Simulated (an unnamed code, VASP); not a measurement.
# Cross-check of Cr2HgS4 between VASP and the unnamed code, part 2 of 2

Wanted: the spread between two codes on one cell, functional and k mesh.

VASP 6.6.1 and the unnamed code.

So far. Step 2 (unnamed code: single point, PBE, DFT+U): The run ends at a pressure of 3.20 GPa, with forces up to 0.10 eV/Å.

**3. VASP: single point, PBE, DFT+U**

Level of this step: PBE, DFT+U (Cr d 3.5 eV), spin-polarised from a ferromagnetic start; plane waves and PAW (Cr_pv, Hg, S) (VASP).

The same cell, functional, mesh and smearing now go to VASP, with its own data sets and cutoff.

Lines of VASP's logs that name or quote its potential files are left out.

Input file INCAR:

```
SYSTEM = Cr2HgS4
PREC = Normal
ENCUT = 350
EDIFF = 1E-06
NELM = 150
ISMEAR = -1
SIGMA = 0.1
LREAL = .FALSE.
ALGO = Normal
GGA = PE
NBANDS = 77
ISPIN = 2
MAGMOM = 3 3 3 3 0 0 0 0 0 0 0 0 0 0
LDAU = .TRUE.
LDAUTYPE = 2
LDAUL = 2 -1 -1
LDAUU = 3.5 0 0
LDAUJ = 0 0 0
LDAUPRINT = 1
LASPH = .TRUE.
LMAXMIX = 4
LORBIT = 11
LWAVE = .FALSE.
LCHARG = .TRUE.
KPAR = 4
AMIX = 0.2
BMIX = 1E-04
AMIX_MAG = 0.8
BMIX_MAG = 1E-04
```

Input file POSCAR:

```
Cr2HgS4
1.0
    0.0000000000      5.1502455600      5.1502455600
    5.1502455600      0.0000000000      5.1502455600
    5.1502455600      5.1502455600      0.0000000000
Cr Hg S
4 2 8
Direct
    0.1250000000      0.1250000000      0.1250000000
    0.6250000000      0.1250000000      0.1250000000
    0.1250000000      0.1250000000      0.6250000000
    0.1250000000      0.6250000000      0.1250000000
    0.5000000000      0.5000000000      0.5000000000
    0.7500000000      0.7500000000      0.7500000000
    0.8909255100      0.3272234700      0.8909255100
    0.3590744900      0.3590744900      0.9227765300
    0.3590744900      0.3590744900      0.3590744900
    0.9227765300      0.3590744900      0.3590744900
    0.8909255100      0.8909255100      0.8909255100
    0.3272234700      0.8909255100      0.8909255100
    0.3590744900      0.9227765300      0.3590744900
    0.8909255100      0.8909255100      0.3272234700
```

Input file KPOINTS:

```
Automatic mesh
0
Gamma
6 6 6
0 0 0
```

PAW data sets: Cr_pv, Hg and S (PBE family, release 64).

Started as:

```console
mpirun -np 4 vasp_std
```

Numbers of over 12 decimals in the logs are rounded to 6 here.

The log of the run:

```text
[banner, memory and clock lines left out]
running    4 mpi-ranks, on    1 nodes
 distrk:  each k-point on    1 cores,    4 groups
 distr:  one band on    1 cores,    1 groups

 POSCAR found type information on POSCAR CrHgS
 POSCAR found :  3 types and      14 ions
 LDA part: xc-table for (Slater+PW92), standard interpolation
 POSCAR, INCAR and KPOINTS ok, starting setup
 FFT: planning ... GRIDC
 FFT: planning ... GRID_SOFT
 FFT: planning ... GRID
 WAVECAR not read
 entering main loop
       N       E                     dE             d eps       ncg     rms          rms(c)
DAV:   1     0.101638203979E+04    0.10164E+04   -0.49841E+04  5616   0.114E+03
DAV:   2     0.277147826831E+02   -0.98867E+03   -0.93691E+03  5328   0.354E+02
DAV:   3    -0.714583549701E+02   -0.99173E+02   -0.96818E+02  6088   0.110E+02
DAV:   4    -0.748101268694E+02   -0.33518E+01   -0.33270E+01  5947   0.198E+01
DAV:   5    -0.748927450795E+02   -0.82618E-01   -0.82568E-01  6406   0.324E+00    0.319E+01
DAV:   6    -0.703621689103E+02    0.45306E+01   -0.33441E+01  6530   0.303E+01    0.211E+01
DAV:   7    -0.707143012936E+02   -0.35213E+00   -0.48779E+00  5899   0.116E+01    0.180E+01
DAV:   8    -0.708327801871E+02   -0.11848E+00   -0.19587E+00  5830   0.590E+00    0.130E+01
DAV:   9    -0.709264818980E+02   -0.93702E-01   -0.49644E-01  5679   0.398E+00    0.376E+00
DAV:  10    -0.709404980987E+02   -0.14016E-01   -0.33174E-02  5968   0.110E+00    0.139E+00
DAV:  11    -0.709430362396E+02   -0.25381E-02   -0.96808E-03  5886   0.556E-01    0.687E-01
DAV:  12    -0.709435190813E+02   -0.48284E-03   -0.49611E-03  5747   0.272E-01    0.330E-01
DAV:  13    -0.709439321259E+02   -0.41304E-03   -0.13165E-03  5792   0.158E-01    0.194E-01
DAV:  14    -0.709440201736E+02   -0.88048E-04   -0.20463E-04  6315   0.782E-02    0.125E-01
DAV:  15    -0.709440591864E+02   -0.39013E-04   -0.92276E-05  5787   0.370E-02    0.435E-02
DAV:  16    -0.709440710326E+02   -0.11846E-04   -0.23447E-05  5912   0.207E-02    0.143E-02
DAV:  17    -0.709440722357E+02   -0.12031E-05   -0.33415E-06  4723   0.939E-03    0.921E-03
DAV:  18    -0.709440721626E+02    0.73102E-07   -0.74610E-07  3003   0.427E-03
   1 F= -.70944072E+02 E0= -.70942473E+02  d E =-.319900E-02  mag=    11.9946
```

Parts of OUTCAR (step 3):

```text
ion  position               nearest neighbor table
   1  0.125  0.125  0.125-   7 2.42   8 2.42  10 2.42  12 2.42  13 2.42  14 2.42
   2  0.625  0.125  0.125-   9 2.42  11 2.42   7 2.42   8 2.42  13 2.42  14 2.42
   3  0.125  0.125  0.625-   9 2.42  11 2.42  10 2.42   7 2.42  12 2.42  13 2.42
   4  0.125  0.625  0.125-   9 2.42  11 2.42  10 2.42   8 2.42  12 2.42  14 2.42
   5  0.500  0.500  0.500-   8 2.51  10 2.51  13 2.51   9 2.51
   6  0.750  0.750  0.750-   7 2.51  12 2.51  14 2.51  11 2.51
   7  0.891  0.327  0.891-   1 2.42   2 2.42   3 2.42   6 2.51
   8  0.359  0.359  0.923-   1 2.42   2 2.42   4 2.42   5 2.51
   9  0.359  0.359  0.359-   2 2.42   3 2.42   4 2.42   5 2.51
  10  0.923  0.359  0.359-   1 2.42   3 2.42   4 2.42   5 2.51
  11  0.891  0.891  0.891-   2 2.42   3 2.42   4 2.42   6 2.51
  12  0.327  0.891  0.891-   1 2.42   3 2.42   4 2.42   6 2.51
  13  0.359  0.923  0.359-   1 2.42   2 2.42   3 2.42   5 2.51
  14  0.891  0.891  0.327-   1 2.42   2 2.42   4 2.42   6 2.51

  LATTYP: Found a face centered cubic cell.
 ALAT       =    10.3004911200

 Subroutine GETGRP returns: Found 48 space group operations
 (whereof 24 operations were pure point group operations)

The static configuration has the point symmetry T_d .
 The point group associated with its full space group is O_h .

 Found     16 irreducible k-points:

   k-points           NKPTS =     16   k-points in BZ     NKDIM =     16   number of bands    NBANDS=     77

   dimension x,y,z NGX =    36 NGY =   36 NGZ =   36
   dimension x,y,z NGXF=    72 NGYF=   72 NGZF=   72

   ENCUT  =  350.0 eV  25.72 Ry    5.07 a.u.  11.11 11.11 11.11*2*pi/ulx,y,z

   NELECT =     120.0000    total number of electrons

 k-points in reciprocal lattice and weights: Automatic mesh
   0.00000000  0.00000000  0.00000000       0.005
   0.16666667  0.00000000  0.00000000       0.037
   0.33333333  0.00000000  0.00000000       0.037
   0.50000000  0.00000000  0.00000000       0.019
   0.16666667  0.16666667  0.00000000       0.028
   0.33333333  0.16666667  0.00000000       0.111
   0.50000000  0.16666667  0.00000000       0.111
  -0.33333333  0.16666667  0.00000000       0.111
  -0.16666667  0.16666667  0.00000000       0.056
[...]
-0.33333333  0.33333333  0.16666667       0.111
  -0.33333333  0.50000000  0.16666667       0.056

atom =   1  type =  1  l = 2

 onsite density matrix

spin component  1

  0.9116 -0.0045  0.0014 -0.0045  0.0000
 -0.0045  0.9116 -0.0007 -0.0045  0.0012
  0.0014 -0.0007  0.4042 -0.0007 -0.0000
 -0.0045 -0.0045 -0.0007  0.9116 -0.0012
  0.0000  0.0012 -0.0000 -0.0012  0.4042

spin component  2

  0.0300  0.0016 -0.0063  0.0016  0.0000
  0.0016  0.0300  0.0031  0.0016 -0.0055
 -0.0063  0.0031  0.1951  0.0031  0.0000
  0.0016  0.0016  0.0031  0.0300  0.0055
  0.0000 -0.0055  0.0000  0.0055  0.1951

 occupancies and eigenvectors

  o =  0.0281  v =  0.0000  0.0000  0.0000  0.0000  0.0000 -0.3577  0.8137 -0.0202 -0.4559  0.0414      0.0000  0.0000  0.0000  0.0000  0.0000  0.0000  0.0000  0.0000  0.0000  0.0000
  o =  0.0281  v =  0.0000  0.0000  0.0000  0.0000  0.0000 -0.7330  0.0567 -0.0414  0.6763 -0.0202      0.0000  0.0000  0.0000  0.0000  0.0000  0.0000  0.0000  0.0000  0.0000  0.0000
  o =  0.0333  v =  0.0000  0.0000  0.0000  0.0000  0.0000 -0.5774 -0.5774 -0.0000 -0.5774  0.0000      0.0000  0.0000  0.0000  0.0000  0.0000  0.0000  0.0000  0.0000  0.0000  0.0000
  o =  0.1955  v =  0.0000  0.0000  0.0000  0.0000  0.0000 -0.0154  0.0374  0.4075 -0.0221 -0.9120      0.0000  0.0000  0.0000  0.0000  0.0000  0.0000  0.0000  0.0000  0.0000  0.0000
  o =  0.1955  v =  0.0000  0.0000  0.0000  0.0000  0.0000  0.0344 -0.0039 -0.9120 -0.0305 -0.4075      0.0000  0.0000  0.0000  0.0000  0.0000  0.0000  0.0000  0.0000  0.0000  0.0000
  o =  0.4042  v =  0.0026 -0.0010 -0.9875 -0.0017 -0.1576  0.0000  0.0000  0.0000  0.0000  0.0000      0.0000  0.0000  0.0000  0.0000  0.0000  0.0000  0.0000  0.0000  0.0000  0.0000
  o =  0.4042  v =  0.0004 -0.0025 -0.1576  0.0021  0.9875  0.0000  0.0000  0.0000  0.0000  0.0000      0.0000  0.0000  0.0000  0.0000  0.0000  0.0000  0.0000  0.0000  0.0000  0.0000
  o =  0.9027  v =  0.5774  0.5774  0.0000  0.5774  0.0000  0.0000  0.0000  0.0000  0.0000  0.0000      0.0000  0.0000  0.0000  0.0000  0.0000  0.0000  0.0000  0.0000  0.0000  0.0000
  o =  0.9161  v = -0.8143  0.3553 -0.0033  0.4590 -0.0002  0.0000  0.0000  0.0000  0.0000  0.0000      0.0000  0.0000  0.0000  0.0000  0.0000  0.0000  0.0000  0.0000  0.0000  0.0000
  o =  0.9161  v = -0.0598  0.7351 -0.0002 -0.6753  0.0033  0.0000  0.0000  0.0000  0.0000  0.0000      0.0000  0.0000  0.0000  0.0000  0.0000  0.0000  0.0000  0.0000  0.0000  0.0000

atom =   2  type =  1  l = 2

 onsite density matrix

[...]
o =  0.9161  v = -0.7889  0.2123  0.0032 -0.5767  0.0008  0.0000  0.0000  0.0000  0.0000  0.0000      0.0000  0.0000  0.0000  0.0000  0.0000  0.0000  0.0000  0.0000  0.0000  0.0000

 average (electrostatic) potential at core
       1 -71.8777       2 -71.8778       3 -71.8778       4 -71.8778       5 -38.4189
       6 -38.4189       7 -86.5673       8 -86.5673       9 -86.5673      10 -86.5673
      11 -86.5673      12 -86.5673      13 -86.5673      14 -86.5673

 E-fermi :   4.8739

 spin component 1
 k-point     1 :       0.0000    0.0000    0.0000
  band No.  band energies     occupation
    ...
     62       2.9437      1.00000
     63       2.9439      1.00000
     64       4.4692      0.98282
     65       4.4692      0.98282
     66       4.4692      0.98282
     67       6.0847      0.00001
     68       6.6188      0.00000
     69       6.8147      0.00000
     70       6.8147      0.00000
     71       6.8150      0.00000
    ...

 k-point     2 :       0.1667    0.0000    0.0000
  band No.  band energies     occupation
    ...
     62       3.0369      1.00000
     63       3.0370      1.00000
     64       4.0290      0.99979
     65       4.4363      0.98758
     66       4.4363      0.98757
     67       5.8956      0.00004
     68       6.7052      0.00000
     69       6.7052      0.00000
     70       6.7778      0.00000
     71       6.7781      0.00000
    ...

 k-point     3 :       0.3333    0.0000    0.0000
  band No.  band energies     occupation
    ...
     62       3.3713      1.00000
     63       3.3713      1.00000
     64       3.3880      1.00000
     65       4.2722      0.99757
     66       4.2722      0.99757
     67       5.7459      0.00016
     68       6.3968      0.00000
     69       6.3969      0.00000
     70       6.5460      0.00000
     71       6.5463      0.00000
    ...

 k-point     4 :       0.5000    0.0000    0.0000
  band No.  band energies     occupation
    ...
     62       3.1430      1.00000
     63       3.7496      0.99999
     64       3.7496      0.99999
     65       3.9899      0.99986
     66       3.9899      0.99986
     67       5.7029      0.00025
     68       6.2857      0.00000
     69       6.2858      0.00000
     70       6.4209      0.00000
     71       6.4212      0.00000
    ...

 k-point     5 :       0.1667    0.1667    0.0000
  band No.  band energies     occupation
    ...
     62       2.9766      1.00000
     63       2.9766      1.00000
     64       3.9496      0.99990
     65       4.3910      0.99206
     66       4.3910      0.99206
     67       5.7996      0.00010
     68       6.6061      0.00000
     69       6.6463      0.00000
     70       6.6463      0.00000
     71       6.8301      0.00000
    ...

 k-point     6 :       0.3333    0.1667    0.0000
  band No.  band energies     occupation
    ...
     62       3.1640      1.00000
     63       3.2421      1.00000
     64       3.4112      1.00000
     65       4.2578      0.99789
     66       4.2759      0.99748
     67       5.6770      0.00033
     68       6.2508      0.00000
     69       6.3790      0.00000
     70       6.5003      0.00000
     71       6.6524      0.00000
    ...

  Total        5.8845154      5.8845154      5.8845154      0.0000000      0.0000000      0.0000000
  in kB       34.5070222     34.5070222     34.5070222      0.0000000      0.0000000      0.0000000
  external PRESSURE =      34.5070222 kB  Pullay stress =       0.0000000 kB

  energy-cutoff  :      350.00
  volume of cell :      273.22
      direct lattice vectors                 reciprocal lattice vectors
     0.000000000  5.150245560  5.150245560    -0.097082750  0.097082750  0.097082750
     5.150245560  0.000000000  5.150245560     0.097082750 -0.097082750  0.097082750
     5.150245560  5.150245560  0.000000000     0.097082750  0.097082750 -0.097082750

 POSITION                                       TOTAL-FORCE (eV/Angst)
 -----------------------------------------------------------------------------------
      1.28756      1.28756      1.28756        -0.000000     -0.000000     -0.000000
      1.28756      3.86268      3.86268        -0.000000     -0.000000     -0.000000
      3.86268      3.86268      1.28756        -0.000000     -0.000000     -0.000000
      3.86268      1.28756      3.86268        -0.000000     -0.000000     -0.000000
      5.15025      5.15025      5.15025        -0.000000     -0.000000     -0.000000
      7.72537      7.72537      7.72537        -0.000000     -0.000000     -0.000000
      6.27377      9.17697      6.27377         0.099044     -0.099044      0.099044
      6.60185      6.60185      3.69864        -0.099044     -0.099044      0.099044
      3.69864      3.69864      3.69864         0.099044      0.099044      0.099044
      3.69864      6.60185      6.60185         0.099044     -0.099044     -0.099044
      9.17697      9.17697      9.17697        -0.099044     -0.099044     -0.099044
      9.17697      6.27377      6.27377        -0.099044      0.099044      0.099044
      6.60185      3.69864      6.60185        -0.099044      0.099044     -0.099044
      6.27377      6.27377      9.17697         0.099044      0.099044     -0.099044
 -----------------------------------------------------------------------------------
    total drift:                                0.000000     -0.000000      0.000000

  FREE ENERGIE OF THE ION-ELECTRON SYSTEM (eV)
  ---------------------------------------------------
  free  energy   TOTEN  =       -70.9440721626 eV

  energy  without entropy=      -70.9408731654  energy(sigma->0) =      -70.94247266

 total charge
# of ion       s       p       d       tot
------------------------------------------
    1        0.285   6.281   3.999  10.565
    2        0.285   6.281   3.999  10.565
    3        0.285   6.281   3.999  10.565
    4        0.285   6.281   3.999  10.565
    5        0.680   0.441   9.388  10.508
    6        0.680   0.441   9.388  10.508
    7        1.329   2.414   0.000   3.743
    8        1.329   2.414   0.000   3.743
    9        1.329   2.414   0.000   3.743
   10        1.329   2.414   0.000   3.743
   11        1.329   2.414   0.000   3.743
   12        1.329   2.414   0.000   3.743
   13        1.329   2.414   0.000   3.743
   14        1.329   2.414   0.000   3.743
--------------------------------------------------
tot         13.135  45.318  34.772  93.225

 magnetization (x)
# of ion       s       p       d       tot
------------------------------------------
    1        0.044   0.043   3.055   3.141
    2        0.044   0.043   3.055   3.141
    3        0.044   0.043   3.055   3.141
    4        0.044   0.043   3.055   3.141
    5        0.009   0.012  -0.012   0.008
    6        0.009   0.012  -0.012   0.008
    7       -0.009  -0.115   0.000  -0.124
    8       -0.009  -0.115   0.000  -0.124
    9       -0.009  -0.115   0.000  -0.124
   10       -0.009  -0.115   0.000  -0.124
   11       -0.009  -0.115   0.000  -0.124
   12       -0.009  -0.115   0.000  -0.124
   13       -0.009  -0.115   0.000  -0.124
   14       -0.009  -0.115   0.000  -0.124
--------------------------------------------------
tot          0.123  -0.726  12.194  11.591

[... 6 further parts left out ...]
```

The run ends at a pressure of 3.45 GPa, with forces up to 0.17 eV/Å.

**4. Differences**

Known differences besides the PAW data sets themselves: U acts on the PAW sphere in VASP and on atomic orbitals in the unnamed code, so only states and trends compare; the data sets hold 144 valence electrons in the unnamed code (default PAW (the set named soft_2) files) and 120 in VASP; the cutoff is 420 eV in the unnamed code and 350 eV in VASP (PREC = Normal); site moments are counted in spheres of each program's own size. Total energies have different zeros and are not compared.

The two programs side by side:

| quantity | unnamed code | VASP | difference |
| --- | --- | --- | --- |
| pressure (GPa) | 3.20 | 3.45 | -0.25 |
| gap on the k mesh (eV) | 0.550 | 0.359 | +0.191 |
| total moment (μB) | 12.00 | 11.99 | 0.00 |
| moment on Cr1 (μB) | 2.96 | 3.14 | -0.18 |
| moment on Cr2 (μB) | 2.96 | 3.14 | -0.18 |
| moment on Cr3 (μB) | 2.96 | 3.14 | -0.18 |
| moment on Cr4 (μB) | 2.96 | 3.14 | -0.18 |
| moment on S8 (μB) | -0.15 | -0.12 | -0.03 |
| moment on S7 (μB) | -0.15 | -0.12 | -0.03 |
| moment on S10 (μB) | -0.15 | -0.12 | -0.03 |
| moment on S9 (μB) | -0.15 | -0.12 | -0.03 |

Forces on 10 of the 14 atoms, picked by the larger force of the two programs (eV/Å; atoms numbered as in POSCAR):

| atom | unnamed code x, y, z | VASP x, y, z |
| --- | --- | --- |
| Hg5 | 0.000, 0.000, 0.000 | 0.000, 0.000, 0.000 |
| Hg6 | 0.000, 0.000, 0.000 | 0.000, 0.000, 0.000 |
| S7 | 0.060, -0.060, 0.060 | 0.099, -0.099, 0.099 |
| S8 | -0.060, -0.060, 0.060 | -0.099, -0.099, 0.099 |
| S9 | 0.060, 0.060, 0.060 | 0.099, 0.099, 0.099 |
| S10 | 0.060, -0.060, -0.060 | 0.099, -0.099, -0.099 |
| S11 | -0.060, -0.060, -0.060 | -0.099, -0.099, -0.099 |
| S12 | -0.060, 0.060, 0.060 | -0.099, 0.099, 0.099 |
| S13 | -0.060, 0.060, -0.060 | -0.099, 0.099, -0.099 |
| S14 | 0.060, 0.060, -0.060 | 0.099, 0.099, -0.099 |

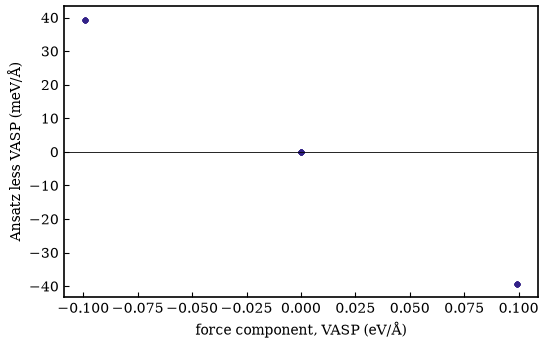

Difference of the force components against their size.

The forces differ by 30 meV/Å r.m.s., which is 39.8 % of the r.m.s. force of 0.07 eV/Å (both taken over all components).

**5. What came out**

```yaml
difference_in_moment_on_cr1_single_point_pbe_dft_u: -0.18 μB
```

The difference in moment on Cr1 is -0.18 μB (single point, PBE, DFT+U). How closely two codes agree says nothing of how well the functional describes the real material.

[Lines on the potential files, build, host, timing and source positions are cut from VASP's logs without a mark.]

[Logs are printed without paths, hosts, clocks, repeated set-up lines and the standing remarks that a program may print on its own settings, such as how far it seeks lower states.]

[Hosts, paths, dates, database ids (printed as entryN), source tags and the programs' standing remarks are cut or masked in the printed files.]
